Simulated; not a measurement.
# Optical response of a layer of ZrS2 (model structure), part 2 of 2

Wanted: the polarisability per area and the absorbance of a ZrS2 (model structure) sheet. The structure is a model built here, which may or may not match a known phase.

DFT, PBE, plane-wave PAW, default files, scalar-relativistic, independent-particle optical response without local fields.

So far. Step 3 (Ground state and bands): There is a gap, 1.20 eV on the path, so no carriers' term is needed.

### 4. Spectrum

With the density converged, the vertical transitions are summed over the zone.

This step: DFT, PBE, plane-wave PAW, default files, scalar-relativistic, independent-particle optical response without local fields.

Input file input.yaml:

```yaml
crystal:
  lattice:
    - [3.6859212723, 3.0e-09, 0.0]
    - [-1.8429606388, 3.1921014567, 0.0]
    - [0.0, 0.0, 17.9]
  atoms:
    - { symbol: Zr, position: [0.0, 0.0, 0.5] }
    - { symbol: S, position: [0.3333333333, 0.6666666667, 0.4191141552] }
    - { symbol: S, position: [0.6666666667, 0.3333333333, 0.5808858448] }
kpoints:
  mp_grid: { grid: [8, 8, 1] }
scf:
  occupations: { method: fixed }
hamiltonian:
  xc: pbe
  pseudopotentials: { kind: paw }
output:
  optics:
    e_range: [0, 10]
    de: 0.05
    sigma: 0.05
    nscf_kmesh: { grid: [15, 15, 1] }
    bands: { spectra_wanted_up_to: 10 }
```

Command:

```sh
dft run input.yaml --threads 4 --pin off --max-ram 8192MiB --backend cpu --events-out ev --progress --plain --runs-dir out
```

Numbers of over 12 decimals in the logs are rounded to 6 here.

Output:

```text
[...]
Crystal: 3 atoms, lattice volume = 210.608 Å³
Basis set: ecut = 420 eV, 4115 PW (Γ)
Bands: 16, of which v1, the nominal top of the filled ones, is band 12 counted from 1 (11 counted from 0)
Symmetry: 12 space group operations
[...]
k-points: 10 of 64
[...]
SCF iter   1: F=—  HF=-5992.643165 eV  |F-HF|=—  |Δ(HF+E_count)|=         —  Δρ=8.85e-4  dr2=2.15e-3  ethr=1.77e-3  ⟨swp⟩=5.7  Hψ=837  notcnv=0  defer=18
[...]
SCF iter   9: F=-5992.644051 eV  HF=-5992.644051 eV  |F-HF|=7.28e-12  |Δ(HF+E_count)|=  2.90e-10  Δρ=2.69e-8  dr2=6.49e-13  ethr=1.00e-12  ⟨swp⟩=7.1  Hψ=637  notcnv=0
SCF 1 converged in 9 iterations: F = -5992.644051 eV  dr2 = 6.49e-13
[...]
output.optics: what the bands over the 33 summed would add to eps1, eps2 and the energy-loss function is held between a lower and an upper bound (10 Lanczos steps). eps1, eps2 and their loss function (loss_summed_bands) are given on every row as the summed bands alone make them. Along an axis, on a row where the two bounds hold the loss function to about 1 % of the greater of itself and 0.5 % of |1/eps|, its cell (loss_completed) is given, with the completed eps1 and eps2 that it is formed of (a cell that is left empty reads nan in the table and null in the record). The two bounds hold it so along every axis on all 201 rows up to 10.000 eV. [rest of the remark cut]
SCF converged after 9 iterations
Free energy (F): -5992.644051 eV
[...]
Internal energy: -5992.644051 eV  (E = F + TS)
E sigma→0 (E₀):  -5992.644051 eV
Fermi energy:    -2.138666 eV
[...]
--- Band table (eV; the first three rows and the last of 10) ---
  k-point 0: bands = [... 8 lower, -4.7384, -2.9212, -2.1387, -2.1387, -0.4481, -0.4481, 0.4983, 3.0914]
  k-point 1: bands = [... 8 lower, -4.6476, -3.0312, -2.6218, -2.5153, -0.3761, 0.0239, 0.7072, 2.5002]
  k-point 2: bands = [... 8 lower, -4.4865, -4.3292, -2.9734, -2.5482, -0.5973, 0.6982, 1.1021, 2.4290]
  k-point 9: bands = [... 8 lower, -4.7278, -4.0124, -3.9545, -3.4823, 0.1085, 1.0178, 1.1328, 2.8857]
```

Wall time 7 s (4 threads of Intel Xeon 6975P-C (Granite Rapids), shared host); peak memory 0.84 GiB; 25 s of CPU time.

This step gave:

- static polarisability along x: 4.936 Å
- onset (0.5 % absorbance, or the direct gap if higher): 1.691 eV
- strongest absorbance peak: 2.368 eV
- peak absorbance: 20.07 %
- least direct gap on the mesh: 1.691 eV
- bands summed: 33
- spectra valid up to: 13.68 eV
- program's estimate of the k-sum error in Im epsilon: 0.1 %
- electrons in the f-sum: 18.47

The absorbance of the free sheet, E ∥ x or y has structure finer than the step of the table below, so its rows give means over 0.5 eV, whole bins alone (the curve runs from 0 to 10 eV). Peaks (eV: height): 2.35: 19.9, 4.15: 10.3, 5.05: 16.2, 5.70: 18.4, 6.25: 16.2, 7.55: 8.69, 9.05: 13.7.

Table of absorbance of the free sheet, E ∥ x or y by photon energy; means over each step:

| photon energy (eV) | absorbance of the free sheet, E ∥ x or y (%) |
| --- | --- |
| 1.0 | 0 |
| 1.5 | 0.442 |
| 2.0 | 6.81 |
| 2.5 | 13.1 |
| 3.0 | 4.81 |
| 3.5 | 2.68 |
| 4.0 | 6.24 |
| 4.5 | 7.65 |
| 5.0 | 13.6 |
| 5.5 | 17.3 |
| 6.0 | 14.9 |
| 6.5 | 12.4 |
| 7.0 | 6.96 |
| 7.5 | 6.52 |
| 8.0 | 5.75 |
| 8.5 | 6.58 |
| 9.0 | 10.3 |
| 9.5 | 8.77 |

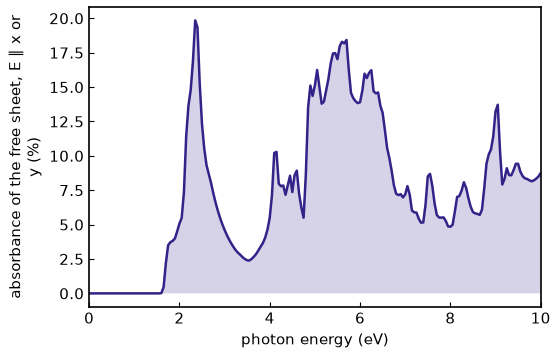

Absorbance of the free sheet, E ∥ x or y, plotted against photon energy.

The Im polarisability per area, E ∥ x or y has structure finer than the step of the table below, so its rows give means over 1 eV, whole bins alone (the curve runs from 0 to 10 eV). Peaks (eV: height): 2.4: 16.8, 4.1: 4.38, 5.6: 6.36.

Im polarisability per area, E ∥ x or y against photon energy; means over each step:

| photon energy (eV) | Im polarisability per area, E ∥ x or y (Å) |
| --- | --- |
| 1 | 0 |
| 2 | 6.53 |
| 3 | 3.22 |
| 4 | 2.36 |
| 5 | 4.67 |
| 6 | 4.91 |
| 7 | 1.87 |
| 8 | 1.36 |
| 9 | 1.72 |

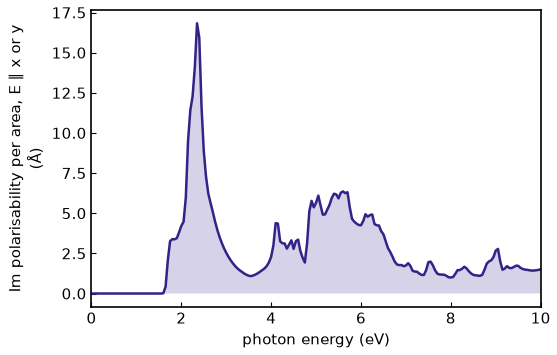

Im polarisability per area, E ∥ x or y, plotted against photon energy.

Table of Re polarisability per area, E ∥ x or y by photon energy:

| photon energy (eV) | Re polarisability per area, E ∥ x or y (Å) |
| --- | --- |
| 0 | 4.94 |
| 1 | 5.64 |
| 2 | 9.83 |
| 3 | -0.749 |
| 4 | 3.95 |
| 5 | 3.08 |
| 6 | -0.694 |
| 7 | -1.51 |
| 8 | -0.505 |
| 9 | -0.117 |
| 10 | -0.496 |

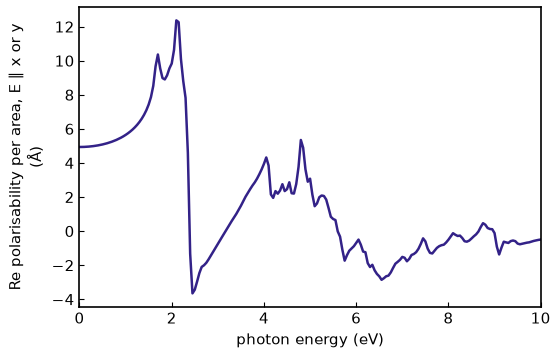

Re polarisability per area, E ∥ x or y, plotted against photon energy.

### 5. Static response with local fields

A static field by perturbation theory: the induced potential is included, and the Born charges come with it.

This step: DFT, PBE, plane-wave PAW, default files, scalar-relativistic, static field response by perturbation theory with local fields.

input.yaml, the sections that differ from step 4:

```yaml
crystal:
  lattice:
    - [3.6859212723, 3.0e-09, 0.0]
    - [-1.8429606388, 3.1921014567, 0.0]
    - [0.0, 0.0, 17.9]
  atoms:
    - { symbol: Zr, position: [0.0, 0.0, 0.5] }
    - { symbol: S, position: [0.3333333333, 0.6666666667, 0.4191141552] }
    - { symbol: S, position: [0.6666666667, 0.3333333333, 0.5808858448] }
  periodic: [true, true, false]
dielectric: {}
# kpoints, scf, hamiltonian: as in step 4
# output: removed
```

Output:

```text
[...]
Warning: crystal.symmetry: narrowed to the stabiliser of the run's FFT grids — unitary ops 12 → 6. A dielectric: run reduces its k-points by its symmetry operations and, unless it solves one direction alone, fills in the field directions that it does not solve by them, which is exact only for operations that map its FFT grids onto themselves: under any other, a row that it fills in would bear another direction's share of the grids' error, or an atom's Born charges a like atom's. Excluded: 6 operations. The run can therefore solve more perturbations, solve them on more k-points, or both, and cost more. [rest of the remark cut]
[...]
Crystal: 3 atoms, lattice volume = 348.168 Å³
Basis set: ecut = 420 eV, 6807 PW (Γ), exchange–correlation on 50×50×400 points (8 copies of the dense FFT grid, shifted against one another)
Bands: 16, of which v1, the nominal top of the filled ones, is band 12 counted from 1 (11 counted from 0)
Symmetry: 12 space group operations
k-points: 21 of 64 (irreducible under 2 space group operations, time reversal used)
[...]
SCF iter   1: F=—  HF=-5992.643809 eV  |F-HF|=—  |Δ(HF+E_count)|=         —  Δρ=7.10e-4  dr2=2.26e-3  ethr=1.77e-3  ⟨swp⟩=6.8  Hψ=2087  notcnv=0  defer=40
[...]
SCF iter   9: F=-5992.644035 eV  HF=-5992.644035 eV  |F-HF|=7.28e-11  |Δ(HF+E_count)|=   7.65e-9  Δρ=1.97e-7  dr2=9.72e-11  ethr=1.00e-12  ⟨swp⟩=9.7  Hψ=2248  notcnv=0
SCF 1 converged in 9 iterations: F = -5992.644035 eV  dr2 = 9.72e-11
[...]
DFPT response loops at Γ: preconditioner auto → none (the input reference at scf.mixing.eps_inf says where Resta's filter doesn't serve); β = 0.50; Broyden in place of MSR1
── the response to a field inside a basis, on 10×10×1 k-points: an SCF that follows is theirs, and a resumed run solves both again ──
Bands: 13, of which v1, the nominal top of the filled ones, is band 12 counted from 1 (11 counted from 0)
k-points: 30
[...]
Eigensolver: Dense (30 Hₖ)
SCF iter   1: F=—  HF=-5992.642358 eV  |F-HF|=—  |Δ(HF+E_count)|=         —  Δρ=4.66e-5  dr2=8.79e-6  ethr=1.00e-1
[...]
SCF iter   4: F=-5992.642358 eV  HF=-5992.642358 eV  |F-HF|=7.20e-8  |Δ(HF+E_count)|=   2.67e-7  Δρ=7.18e-6  dr2=5.06e-8  ethr=2.24e-9
SCF 1 converged in 4 iterations: F = -5992.642358 eV  dr2 = 5.06e-8
[...]
SCF converged after 9 iterations
Free energy (F): -5992.644035 eV
[...]
Internal energy: -5992.644035 eV  (E = F + TS)
E sigma→0 (E₀):  -5992.644035 eV
Fermi energy:    -6.469135 eV
[...]
--- Band table (eV; the first three rows and the last of 21) ---
  k-point 0: bands = [... 8 lower, -9.0689, -7.2517, -6.4691, -6.4691, -4.7786, -4.7786, -3.8322, -1.2391]
  k-point 1: bands = [... 8 lower, -8.9781, -7.3617, -6.9523, -6.8458, -4.7065, -4.3066, -3.6233, -1.8305]
  k-point 2: bands = [... 8 lower, -8.8170, -8.6597, -7.3039, -6.8786, -4.9278, -3.6323, -3.2284, -1.9016]
  k-point 20: bands = [... 8 lower, -8.8438, -8.4477, -8.3975, -7.5016, -4.1919, -3.6809, -3.0011, -1.7128]
--- Dielectric response (ions clamped): 3 representative field directions + reference, inside a basis on a mesh of 100 k-points (Σ response iterations 15) ---
  ε∞ (high-frequency dielectric tensor):
        2.958043     0.000000     0.000000
        0.000000     2.958043    -0.000000
        0.000000    -0.000000     1.158794
  α∞ (the layer's polarisability for a field applied outside it; Å, Gaussian; ε∞ is over the cell's 29.591 Å):
        4.610821     0.000000     0.000000
        0.000000     4.610821    -0.000000
        0.000000    -0.000000     0.373929
  Born effective charges Z* (e; rows j = field, columns β = displacement):
    site 0:
         6.96499    0.00000    0.00000
         0.00000    6.96499   -0.00000
         0.00000   -0.00000    0.41065
    site 1:
        -3.48250   -0.00000   -0.00000
        -0.00000   -3.48250    0.00000
        -0.00000    0.00000   -0.20533
    site 2:
        -3.48250   -0.00000   -0.00000
        -0.00000   -3.48250    0.00000
        -0.00000    0.00000   -0.20533
  Z* charge neutrality: 2.932e-3 e pre-enforcement
  solved inside a basis spanned on kpoints, on 10×10×1 k-points transformed towards the longest dipole: ε∞ is read to err by 9.7e-3, Z* by 5.7e-2 e (field_mesh: kpoints solves on kpoints); Z* is corrected for what the basis lacks
```

Elapsed: 20 s, on 4 threads; peak memory 1.1 GiB.

This step gave:

| Property | Result |
| --- | --- |
| static polarisability along x | 4.611 Å |

Polarisability per area with local fields (Å):

```
4.61 0.00 0.00
0.00 4.61 0.00
0.00 0.00 0.37
```

Diagonal elements. Born, by row:

| atom | Z*xx (e) | Z*yy (e) | Z*zz (e) |
| --- | --- | --- | --- |
| Zr1 | 6.965 | 6.965 | 0.411 |
| S2 | -3.482 | -3.482 | -0.205 |
| S3 | -3.482 | -3.482 | -0.205 |

The principal values of the polarisability per area with local fields are 0.37, 4.61 and 4.61 Å.

### 6. Outcome

```yaml
gap_on_the_path: 1.20 eV
least_direct_gap_on_the_path: 1.69 eV
static_polarisability_along_x: 4.94 Å
onset_0p5_absorbance_or_the_direct_gap_if_higher: 1.69 eV
strongest_absorbance_peak: 2.37 eV
peak_absorbance: 20.1 %
static_polarisability_along_x_static_response_with_local_fields: 4.61 Å
```

**Reading.** At this level (PBE, independent particles) the ZrS2 sheet has a static in-plane polarisability of 4.94 Å (4.61 Å with local fields) and absorbs 14.8 % of green light at normal incidence. The gap is indirect (1.20 eV), so absorption without phonons can begin only at the direct gap of 1.69 eV. In the base run the highest peak of the absorbance is 20.1 % of normally incident light, at 2.37 eV (E ∥ x, up to 10 eV). With local fields and the functional's kernel the static response is 4.61 against 4.94 for independent particles (-7 %). In the base spectrum excitons and phonon-assisted transitions are missing, and so are local fields; PBE gaps are as a rule too small, which pulls the onset down and the polarisability up. In the base run ε includes the program's bounded estimate of what the bands above those summed add. In the base run the cell is 17.9 Å high, and the in-plane polarisability is (ε − 1) times that height over 4π; a run in another cell uses its own height.

[Logs are printed without paths, hosts, clocks, repeated set-up lines and the standing remarks that a program may print on its own settings, such as how far it seeks lower states.]

[Hosts, paths, dates, database ids (printed as entryN), source tags and the programs' standing remarks are cut or masked in the printed files.]
